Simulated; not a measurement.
# Band structure of Be₅Pt

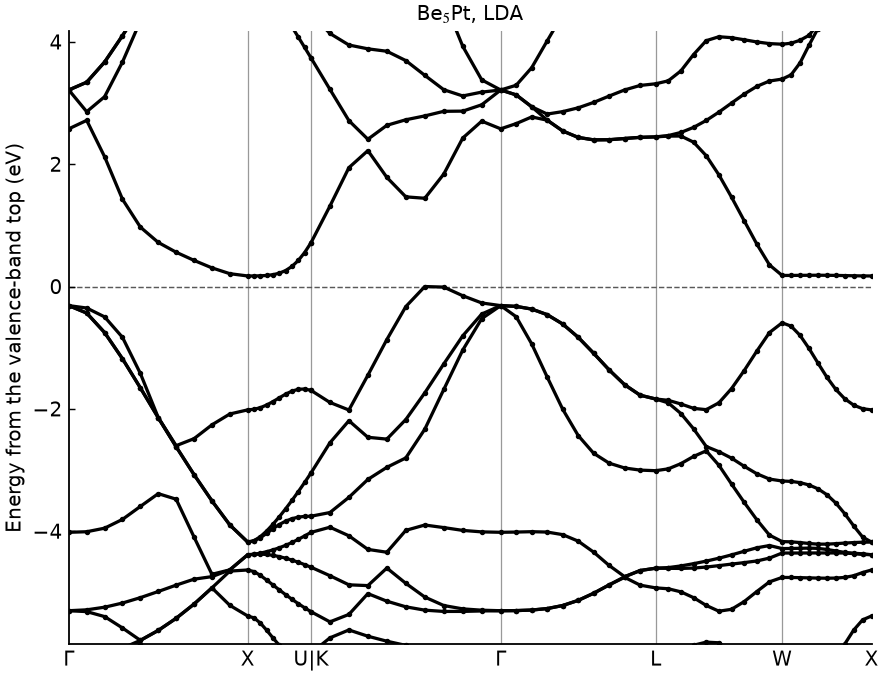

Be₅Pt in the cubic space group F4̄3m; a = 5.963 Å. The bands below were computed with LDA (a plane-wave cutoff of 420 eV and 6 × 6 × 6 k-points). Dots are the computed points. Zero is the top of the valence band.

On the lines shown, the highest filled state is between Γ and K (about 40 % of the way from Γ), the lowest empty one at X. The gap between them is 0.17 eV and indirect; the smallest vertical gap is 0.77 eV, at W. Another minimum, at W, lies only 8 meV higher. No spin–orbit coupling is included, which for Pt changes the bands noticeably.

```
point  highest filled (eV)  lowest empty (eV)  difference (eV)
    Γ                −0.31               2.58             2.89
    X                −2.02               0.17             2.19
    U                −1.70               0.72             2.41
    K                −1.70               0.72             2.41
    L                −1.84               2.45             4.29
    W                −0.59               0.18             0.77
```

Cost of the run (SCF and bands, LDA, Be5Pt, 6 atoms, k-mesh 6×6×6, cutoff 420 eV): 3.3 s of wall time on 1 × NVIDIA H100 80GB HBM3 (shared by up to 3 runs) with 4 threads of AMD EPYC 7R13 (Zen 3), shared host.
